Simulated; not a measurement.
# Relaxation around Cu on the Li site in LiF

Cu on the Li site in LiF, a crystal with space group Fm3̄m: neutral, in a supercell of 54 atoms. The atoms were relaxed with PBEsol.

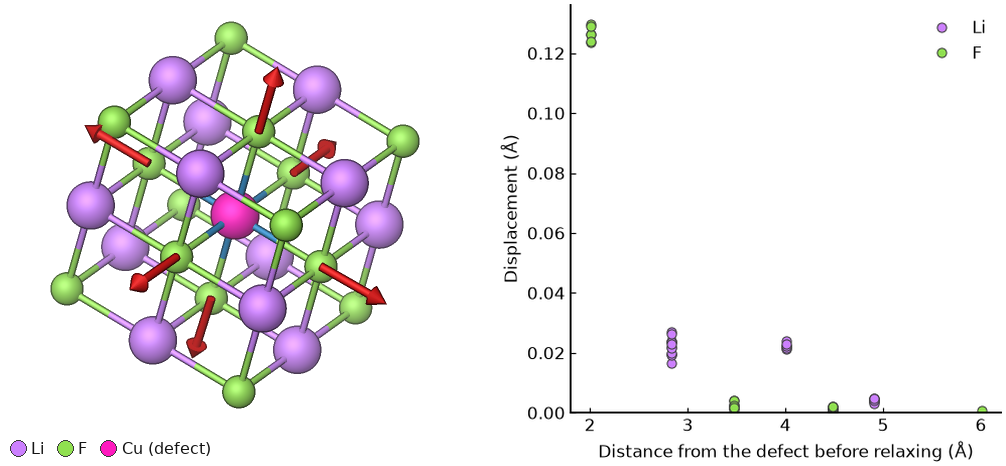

Left: the surroundings of the defect before relaxing, with arrows 12 times as long as the displacements. Right: how far each other atom moves.

The nearest neighbours of the Cu atom are six F. Their distance from it grows from 2.00 to 2.13 Å on average. The largest displacement of another atom is 0.13 Å; beyond 4.2 Å, half the shortest distance between a defect and its periodic image, no atom moves by more than 0.01 Å.

Run time: 20 s on 4 threads of Arm Neoverse V1, shared host (relaxation of atoms, PBEsol, Li26CuF27, 54 atoms, k-mesh 1×1×1, cutoff 420 eV).
